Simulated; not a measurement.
# B on Li2MgGa(001): two geometries relaxed

Are the two ends of the hop to the nearest other hollow separate minima, and which lies lower? Each is relaxed from a guess. The slab cell is 1×1, and the adsorbate is set down on it by hand.

Method: DFT PBE, plane waves, PAW, scalar-relativistic, no spin polarisation.

### Step 1. The structure to begin with

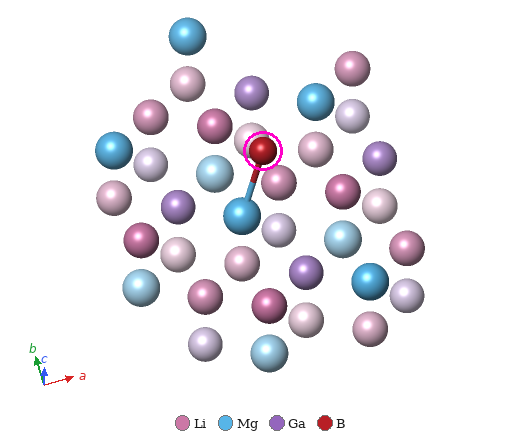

The starting structure, seen from above, slightly tilted (lithium pink, magnesium blue, gallium purple, boron red). Each atom of the cell is drawn once, at one copy chosen for all pictures, so bonds across the cell's faces may be missing, with copies of the slab's atoms added to fill out the patch; deeper layers are paler. Ringed: B17.

Its coordinates follow in the input file.

### Step 2. Relaxing end A

Contents of input.yaml:

```yaml
crystal:
  lattice:
    - [6.473246, 0.0, 0.0]
    - [0.0, 6.473246, 0.0]
    - [0.0, 0.0, 16.854934]
  atoms:
    - { symbol: Li, position: [0.5, 0.0, 0.0593298] }
    - { symbol: Li, position: [0.25, 0.25, 0.1553439] }
    - { symbol: Mg, position: [0.25, 0.25, 0.3473721] }
    - { symbol: Ga, position: [0.0, 0.0, 0.0593298] }
    - { symbol: Li, position: [0.5, 0.5, 0.251358] }
    - { symbol: Li, position: [0.25, 0.75, 0.3473721] }
    - { symbol: Mg, position: [0.25, 0.75, 0.1553439] }
    - { symbol: Ga, position: [0.0, 0.5, 0.251358] }
    - { symbol: Li, position: [0.0, 0.0, 0.251358] }
    - { symbol: Li, position: [0.75, 0.25, 0.3473721] }
    - { symbol: Mg, position: [0.75, 0.25, 0.1553439] }
    - { symbol: Ga, position: [0.5, 0.0, 0.251358] }
    - { symbol: Li, position: [0.0, 0.5, 0.0593298] }
    - { symbol: Li, position: [0.75, 0.75, 0.1553439] }
    - { symbol: Mg, position: [0.75, 0.75, 0.3473721] }
    - { symbol: Ga, position: [0.5, 0.5, 0.0593298] }
    - { symbol: B, position: [0.4025569, 0.4305892, 0.4500127] }
basis:
  ecutwfc: 420.0
kpoints:
  mp_grid: { grid: [3, 3, 1] }
hamiltonian:
  xc: pbe
scf:
  occupations: { method: gaussian, width: 0.05 }
  lower_state_search: "off"
relax:
  f_tol: 0.03
  max_steps: 60
  adjacent_minimum: "off"
  constraints: [{ sites: [0, 3, 12, 15] }]
output:
  write_density: true
  write_potential: true
  elf: true
  volumetric_format: npy
```

Started as:

```sh
$ dft run input.yaml --threads 4 --pin off --max-ram 10240MiB --backend cpu --events-out ev --progress --plain --runs-dir out
```

The program printed, cut to the lines that bear on the results:

```text
Warning: RAYON_NUM_THREADS=4 ignored (pool sized by the plan → 4); use --threads N
[...]
Pseudopotentials: kind: paw
Pseudopotential: Li, paw, valence charge 3, recommended cutoff 420 eV (normal), Li.paw
Pseudopotential: Mg, paw, valence charge 10, recommended cutoff 420 eV (normal), Mg.paw
Pseudopotential: Ga, paw, valence charge 13, recommended cutoff 420 eV (normal), Ga.paw
Pseudopotential: B, paw, valence charge 3, recommended cutoff 420 eV (normal), B.paw
Functional definition: PBE
[...]
Crystal: 17 atoms, lattice volume = 706.271 Å³
Basis set: ecut = 420 eV, 13765 PW (Γ), exchange–correlation on 90×90×240 points (8 copies of the dense FFT grid, shifted against one another)
Bands: 77, of which v1, the nominal top of the filled ones, is band 60 counted from 1 (59 counted from 0)
Symmetry: 1 space group operations
Space group: P1 (ITA 1), of the structure as read, at distance tolerance 8.9e-5 Å
k-points: 5 of 9 (time reversal used)
[...]
SCF iter   1: F=—  HF=-24615.847623 eV  |F-HF|=—  |Δ(HF+E_count)|=         —  Δρ=7.48e-3  dr2=6.04e0  ethr=1.77e-3  ⟨swp⟩=11.2  Hψ=1900  notcnv=0  defer=18
[...]
relax step   1: F+E_penalty+E_count = -24615.65125373 eV  Δ(F+E_penalty+E_count) = +0.000e0 eV  max|allowed force component| = 7.958e-1 eV/Å  Δτ_max = 0.0000 Å  (9 SCF iters, dr2 threshold 2.25e-5 eV, accepted)
[...]
relax step   3: F+E_penalty+E_count = -24616.31219322 eV  Δ(F+E_penalty+E_count) = -3.417e-1 eV  max|allowed force component| = 1.194e0 eV/Å  Δτ_max = 0.1950 Å  (7 SCF iters, dr2 threshold 6.50e-5 eV, accepted)
[...]
relax step   5: F+E_penalty+E_count = -24617.02521726 eV  Δ(F+E_penalty+E_count) = -3.460e-1 eV  max|allowed force component| = 1.154e0 eV/Å  Δτ_max = 0.1950 Å  (7 SCF iters, dr2 threshold 1.00e-4 eV, accepted)
[...]
relax step   7: F+E_penalty+E_count = -24617.49644568 eV  Δ(F+E_penalty+E_count) = -2.010e-1 eV  max|allowed force component| = 2.670e-1 eV/Å  Δτ_max = 0.2000 Å  (8 SCF iters, dr2 threshold 1.00e-4 eV, accepted)
[...]
relax step   9: F+E_penalty+E_count = -24617.55197006 eV  Δ(F+E_penalty+E_count) = -1.509e-2 eV  max|allowed force component| = 4.454e-2 eV/Å  Δτ_max = 0.0766 Å  (9 SCF iters, dr2 threshold 1.94e-6 eV, accepted)
[...]
relax step  10: F+E_penalty+E_count = -24617.55347533 eV  Δ(F+E_penalty+E_count) = -1.505e-3 eV  max|allowed force component| = 2.118e-2 eV/Å  Δτ_max = 0.0255 Å  (10 SCF iters, accepted)
NSCF: frozen V_eff on 5 k-points
```

### Step 3. More of the same log: end point A relaxed

Output, continued:

```text
the band table was solved once a step of the walk had ended and its energy, with any forces and stress, was formed, with the checks that follow a solve (2202 applications of the Hamiltonian). They found nothing against the state; the energy, forces and stress were not computed again (output.eigenvalues in the input reference)
WARN: The output density's exchange-correlation potential varies sharply where the density is thin. Do not read a vacuum level from v_tot or v_xc, or from such a field of the output density. On a cell that repeats whose density bears no net charge and no dipole along the vacuum's axis use v_es (v_loc + v_h of the components); under efield.dipole_correction with no amplitude use v_es + v_field, which holds any external_charges[].barrier, or the levels of the report's work_function block, which leave it out; under a non-zero efield.amplitude the vacuum is tilted and has no level; on a cell that repeats and bears such a dipole with no correction it is tilted too, and efield.dipole_correction with no amplitude gives each side of its ramp a level where efield: is served; in a cell that repeats whose density bears a net charge (total_charge, or a fill off its count) it is curved and has none; of a slab under crystal.periodic whose density bears no net charge use v_es, which has a level on each side, short of where the two are joined; of another it falls or rises all the way out and has none; of a slab beside external_charges read slab_vacuum_level instead, which it has where they leave it neutral. The grid or the basis barely resolves most such structure, and the values can differ between equally converged runs; as a rule a tighter scf.convergence.dr2_threshold does not remove it. Where the density itself ripples (under the LDA too) a higher basis.ecutwfc lessens it. The files hold the spikes' plane waves up to the density's cutoff. Files: v_tot_of_output_density and the like, and their columns of v_z.tsv (output.write_potential); v_xc_of_output_density and the like, and their columns of v_comp_z.tsv (output.write_potential_components). Measured: with its Gaussian average of σ = 0.25 Å subtracted twice, the exchange-correlation potential is over 0.1 eV at 5457 of the grid points where the equally averaged density (valence and model cores) is under 1e-3 e/Å³, and 0.641 eV at the most among them, at an averaged density of 2.0e-6 e/Å³. The input density's (outcome.potential() and, of a run that writes arrays, v_tot and v_xc) is over 0.1 eV, so measured, at 4959 points of its own thin density, 0.635 eV at the most. See output.write_potential in the manual, Limitations
Free energy (F): -24617.553475 eV
Harris-Foulkes:  -24617.553475 eV  (|F-HF|=2.46e-8)
Internal energy: -24617.527606 eV  (E = F + TS)
E sigma→0 (E₀):  -24617.540541 eV
Entropy (-TS):   -0.025869 eV (-1.522 meV/atom)
Fermi energy:    -0.076382 eV
[...]
--- Per-component energies (eV) ---
  E_band       = -3038.112985
  E_kinetic    = 967.253858
  E_local      = -46075.817748  (includes V_loc(G=0)·N_el)
  E_nonlocal   = 1816.944736
  E_hartree    = 21302.382350
  E_xc         = -499.284786
  E_vxc        = -514.713165  (∫ρ·V_xc dr)
  E_paw        = -9356.969197  (= ΣΔE_a)
  E_vpaw       = -1836.531835  (= ΣTr[D̂ρ^β])
  E_aug_tail   = -0.000361  (compensation charges beyond the density's cutoff)
  E_ewald      = 7227.963541
  E_smearing   = -0.025869  (= −TS)
  E_closure    = -0.000000  (closes the sum)
  Σ components = -24617.553475   (vs F -24617.553475, Δ=0.00e0)
--- Forces (eV/Å), atoms counted from 1 ---
  atom   1  Li    -0.00855099    -0.00067073    -0.41617145
  atom   2  Li     0.00096341     0.00369377    -0.00047374
  atom   3  Mg    -0.00570678     0.01227855    -0.00637031
  atom   4  Ga     0.00501387     0.00053222     0.45477478
  atom   5  Li    -0.00147479    -0.00072285     0.01564694
  atom   6  Li     0.00174169    -0.00054322     0.00011726
  atom   7  Mg    -0.00269020    -0.00095422    -0.00638600
  atom   8  Ga     0.01206435    -0.00466160     0.00668952
  atom   9  Li     0.00018873     0.00159764     0.00883867
  atom  10  Li     0.00358403    -0.00454439     0.00021088
  atom  11  Mg     0.00123970     0.00123972    -0.00331571
  atom  12  Ga     0.00818051    -0.00973360     0.02118269
  atom  13  Li     0.00196702    -0.00432834    -0.41877148
  atom  14  Li    -0.00355639    -0.00290068     0.00307293
  atom  15  Mg    -0.01611083     0.00920830    -0.00458909
  atom  16  Ga    -0.00241247     0.00116418     0.35727440
  atom  17  B      0.00554839    -0.00066097    -0.01176039
  max |Σ_I F_I| component: 3.01e-5 eV/Å
--- Band table (eV; the first three rows and the last of 5) ---
  k-point 0: bands = ["-75.7148", "-75.7103", "-75.7044", "-75.7037", "-47.0541", "-47.0537", "-46.1889", "-46.1768", "-46.1724", "-46.1689", "-46.1587", "-45.7926", "-42.4985", "-42.4981", "-42.4755", "-42.4716", "-42.4709", "-42.4672", "-42.4639", "-42.4625", "-42.4611", "-42.4566", "-42.4119", "-42.4112", "-14.6386", "-14.6366", "-14.6217", "-14.5921", "-14.5885", "-14.5583", "-14.5577", "-14.5553", "-14.5527", "-14.5521", "-14.5479", "-14.5452", "-14.5396", "-14.5352", "-14.5305", "-14.5248", "-14.5241", "-14.5192", "-14.5013", "-14.4966", "-7.2646", "-6.2597", "-5.5941", "-5.3164", "-5.1247", "-3.0421", "-2.9859", "-2.3245", "-1.5287", "-1.3636", "-1.2296", "-0.9919", "-0.8284", "-0.8207", "-0.3006", "-0.0331", "0.1626", "0.1725", "1.0376", "1.2388", "1.2890", "1.6504", "1.6602", "2.3650", "2.5800", "2.6182", "2.9763", "3.1945", "3.6006", "3.6802", "3.8247", "3.8402", "3.9998"]
  k-point 1: bands = ["-75.7148", "-75.7103", "-75.7044", "-75.7037", "-47.0541", "-47.0537", "-46.1889", "-46.1768", "-46.1724", "-46.1689", "-46.1587", "-45.7926", "-42.4985", "-42.4981", "-42.4755", "-42.4716", "-42.4709", "-42.4672", "-42.4639", "-42.4625", "-42.4611", "-42.4566", "-42.4119", "-42.4112", "-14.6386", "-14.6366", "-14.6217", "-14.5921", "-14.5882", "-14.5580", "-14.5575", "-14.5555", "-14.5533", "-14.5521", "-14.5479", "-14.5456", "-14.5386", "-14.5363", "-14.5278", "-14.5248", "-14.5242", "-14.5220", "-14.5002", "-14.4978", "-6.9934", "-6.2398", "-5.9651", "-5.4874", "-5.3082", "-2.9117", "-2.5017", "-1.9445", "-1.8298", "-1.4062", "-1.3974", "-1.1926", "-0.7414", "-0.5930", "-0.3427", "-0.2637", "0.0763", "0.1949", "0.5613", "1.0561", "1.2178", "2.0645", "2.3140", "2.6413", "2.8673", "3.0321", "3.2825", "3.3534", "3.5796", "3.7545", "4.0663", "4.1742", "4.2375"]
  k-point 2: bands = ["-75.7148", "-75.7103", "-75.7044", "-75.7037", "-47.0541", "-47.0537", "-46.1889", "-46.1768", "-46.1724", "-46.1689", "-46.1587", "-45.7926", "-42.4985", "-42.4981", "-42.4755", "-42.4716", "-42.4709", "-42.4672", "-42.4639", "-42.4625", "-42.4611", "-42.4566", "-42.4119", "-42.4112", "-14.6386", "-14.6366", "-14.6217", "-14.5921", "-14.5882", "-14.5582", "-14.5574", "-14.5555", "-14.5527", "-14.5526", "-14.5479", "-14.5456", "-14.5386", "-14.5363", "-14.5278", "-14.5249", "-14.5241", "-14.5220", "-14.5002", "-14.4978", "-6.9932", "-6.2370", "-5.9678", "-5.4882", "-5.3093", "-2.9097", "-2.4983", "-1.9482", "-1.8283", "-1.4041", "-1.3981", "-1.1927", "-0.7420", "-0.5934", "-0.3429", "-0.2643", "0.0759", "0.1945", "0.5587", "1.0583", "1.2173", "2.0629", "2.3143", "2.6408", "2.8678", "3.0333", "3.2800", "3.3538", "3.5795", "3.7538", "4.0660", "4.1749", "4.2384"]
  k-point 4: bands = ["-75.7148", "-75.7103", "-75.7044", "-75.7037", "-47.0541", "-47.0537", "-46.1889", "-46.1768", "-46.1724", "-46.1689", "-46.1587", "-45.7926", "-42.4985", "-42.4981", "-42.4755", "-42.4716", "-42.4709", "-42.4672", "-42.4639", "-42.4625", "-42.4611", "-42.4566", "-42.4119", "-42.4112", "-14.6386", "-14.6367", "-14.6217", "-14.5922", "-14.5882", "-14.5578", "-14.5573", "-14.5557", "-14.5534", "-14.5523", "-14.5478", "-14.5457", "-14.5390", "-14.5366", "-14.5259", "-14.5253", "-14.5239", "-14.5233", "-14.4995", "-14.4984", "-6.7421", "-6.1684", "-5.9686", "-5.7409", "-5.5672", "-3.0327", "-2.5699", "-2.5089", "-2.2184", "-1.4722", "-1.2386", "-0.4136", "-0.3608", "-0.3181", "-0.0881", "-0.0862", "0.3216", "0.5924", "0.7684", "1.2188", "1.4773", "2.0156", "2.1582", "2.6225", "2.8770", "2.9437", "3.1456", "3.4818", "3.5514", "3.7084", "3.8510", "4.2093", "4.2291"]
--- Relaxed structure (10 steps of the walk, 10 accepted, 0 SCFs on fresh bases) ---
  F+E_penalty+E_count = -24617.55347533 eV   max|allowed force component| = 2.118e-2 eV/Å
  atoms:
    - { symbol: Li, position: [0.5, 0.0, 0.0593298] }
    - { symbol: Li, position: [0.2434103632399456, 0.2436197209481083, 0.16708058959062305] }
    - { symbol: Mg, position: [0.2534495160357428, 0.2525508396207333, 0.36970912569707864] }
    - { symbol: Ga, position: [0.0, 0.0, 0.0593298] }
    - { symbol: Li, position: [0.5018766701784042, 0.5015328651261632, 0.2564286313039711] }
    - { symbol: Li, position: [0.25410674145187223, 0.7448966246751033, 0.37171512625992237] }
    - { symbol: Mg, position: [0.2451510827292014, 0.7541750612560875, 0.16451996859774762] }
    - { symbol: Ga, position: [-0.002852393612768078, 0.5007296464937355, 0.26918463274714394] }
    - { symbol: Li, position: [-0.0023086226049509775, -0.0015855002459135828, 0.27034855451950607] }
    - { symbol: Li, position: [0.7443784983278237, 0.2544962874599037, 0.3720817604421167] }
    - { symbol: Mg, position: [0.754223343845176, 0.24534523937348632, 0.16424893290416745] }
    - { symbol: Ga, position: [0.5009291064328136, -0.001688550008879592, 0.2687788918252664] }
    - { symbol: Li, position: [0.0, 0.5, 0.0593298] }
    - { symbol: Li, position: [0.7562570493110419, 0.7562215063468015, 0.16580222029568775] }
    - { symbol: Mg, position: [0.7471973766317275, 0.7464583820677669, 0.3717400848057195] }
    - { symbol: Ga, position: [0.5, 0.5, 0.0593298] }
    - { symbol: B, position: [0.49953541494396025, 0.5000598600991367, 0.38541443912170636] }
```

It took 58 s on 4 threads of Intel Xeon Platinum 8488C (Sapphire Rapids), shared host; peak memory 1.6 GiB.

Step by step:

| step | energy from step 1 (eV/cell) | largest force component (eV/Å) |
| --- | --- | --- |
| 1 | 0.0000 | 0.7958 |
| 2 | -0.3192 | 1.0201 |
| 3 | -0.6609 | 1.1939 |
| 4 | -1.0279 | 1.2729 |
| 5 | -1.3740 | 1.1541 |
| 6 | -1.6442 | 0.8292 |
| 7 | -1.8452 | 0.2670 |
| 8 | -1.8856 | 0.1367 |
| 9 | -1.9007 | 0.0445 |
| 10 | -1.9022 | 0.0212 |

Step 1 is the start. 4 atoms are held fixed.

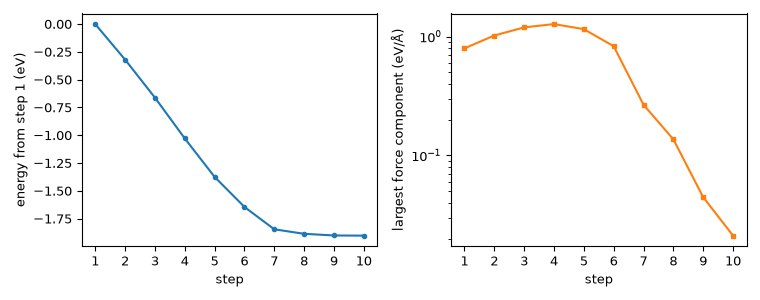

How energy and force went from step to step.

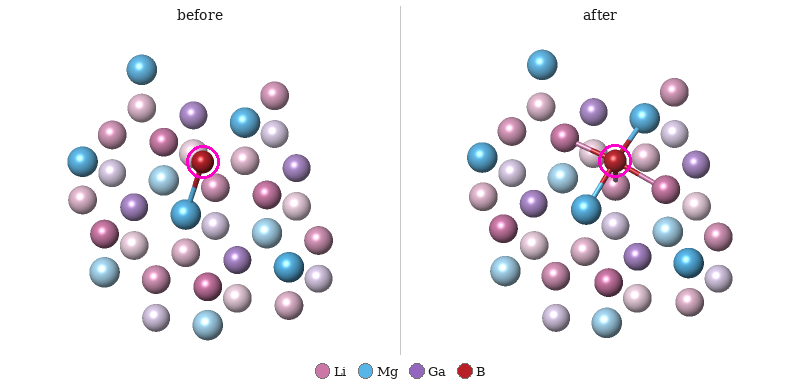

Before and after, at one scale. Each atom of the cell is drawn once, at one copy chosen for all pictures, so bonds across the cell's faces may be missing, with copies of the slab's atoms added to fill out the patch; deeper layers are paler.

Largest move: B17, 1.33 Å.

### Step 4. Relaxing end B

The second end starts from a geometry with the move made by hand.

Contents of input.yaml:

```yaml
crystal:
  lattice:
    - [6.473246, 0.0, 0.0]
    - [0.0, 6.473246, 0.0]
    - [0.0, 0.0, 16.854934]
  atoms:
    - { symbol: Li, position: [0.49999999, 0.0, 0.05932981] }
    - { symbol: Li, position: [0.24999999, 0.24999999, 0.15534392] }
    - { symbol: Mg, position: [0.24999999, 0.24999999, 0.34737213] }
    - { symbol: Ga, position: [0.0, 0.0, 0.05932981] }
    - { symbol: Li, position: [0.49999999, 0.49999999, 0.25135802] }
    - { symbol: Li, position: [0.24999999, 0.74999998, 0.34737213] }
    - { symbol: Mg, position: [0.24999999, 0.74999998, 0.15534392] }
    - { symbol: Ga, position: [0.0, 0.49999999, 0.25135802] }
    - { symbol: Li, position: [0.0, 0.0, 0.25135802] }
    - { symbol: Li, position: [0.74999998, 0.24999999, 0.34737213] }
    - { symbol: Mg, position: [0.74999998, 0.24999999, 0.15534392] }
    - { symbol: Ga, position: [0.49999999, 0.0, 0.25135802] }
    - { symbol: Li, position: [0.0, 0.49999999, 0.05932981] }
    - { symbol: Li, position: [0.74999998, 0.74999998, 0.15534392] }
    - { symbol: Mg, position: [0.74999998, 0.74999998, 0.34737213] }
    - { symbol: Ga, position: [0.49999999, 0.49999999, 0.05932981] }
    - { symbol: B, position: [0.58333332, 0.58333332, 0.4500127] }
basis:
  ecutwfc: 420.0
kpoints:
  mp_grid: { grid: [3, 3, 1] }
hamiltonian:
  xc: pbe
scf:
  occupations: { method: gaussian, width: 0.05 }
  lower_state_search: "off"
relax:
  f_tol: 0.03
  max_steps: 60
  adjacent_minimum: "off"
  constraints: [{ sites: [0, 3, 12, 15] }]
output:
  write_density: true
  write_potential: true
  elf: true
  volumetric_format: npy
```

Started as:

```sh
$ dft run input.yaml --threads 4 --pin off --max-ram 10240MiB --backend cpu --events-out ev --progress --plain --runs-dir out
```

The program printed, cut to the lines that bear on the results:

```text
Warning: RAYON_NUM_THREADS=4 ignored (pool sized by the plan → 4); use --threads N
[...]
[... 6 set-up lines as earlier in the session ...]
[...]
Crystal: 17 atoms, lattice volume = 706.271 Å³
Basis set: ecut = 420 eV, 13765 PW (Γ), exchange–correlation on 90×90×240 points (8 copies of the dense FFT grid, shifted against one another)
Bands: 77, of which v1, the nominal top of the filled ones, is band 60 counted from 1 (59 counted from 0)
Symmetry: 2 space group operations
Space group: Cm (ITA 8), of the structure as read, at distance tolerance 8.9e-5 Å
[...]
relax step   3: F+E_penalty+E_count = -24616.31516539 eV  Δ(F+E_penalty+E_count) = -3.443e-1 eV  max|allowed force component| = 1.207e0 eV/Å  Δτ_max = 0.1950 Å  (7 SCF iters, dr2 threshold 6.54e-5 eV, accepted)
[...]
relax step   5: F+E_penalty+E_count = -24617.03357686 eV  Δ(F+E_penalty+E_count) = -3.478e-1 eV  max|allowed force component| = 1.168e0 eV/Å  Δτ_max = 0.1950 Å  (7 SCF iters, dr2 threshold 1.00e-4 eV, accepted)
[...]
relax step   7: F+E_penalty+E_count = -24617.47155294 eV  Δ(F+E_penalty+E_count) = -1.640e-1 eV  max|allowed force component| = 3.187e-1 eV/Å  Δτ_max = 0.1949 Å  (6 SCF iters, dr2 threshold 1.00e-4 eV, accepted)
[...]
relax step   9: F+E_penalty+E_count = -24617.54902728 eV  Δ(F+E_penalty+E_count) = -1.568e-2 eV  max|allowed force component| = 6.867e-2 eV/Å  Δτ_max = 0.0903 Å  (11 SCF iters, accepted)
[...]
relax step  10: F+E_penalty+E_count = -24617.55274767 eV  Δ(F+E_penalty+E_count) = -3.720e-3 eV  max|allowed force component| = 2.161e-2 eV/Å  Δτ_max = 0.0381 Å  (10 SCF iters, accepted)
NSCF: frozen V_eff on 4 k-points
[...]
```

[end of part 1 of 2]
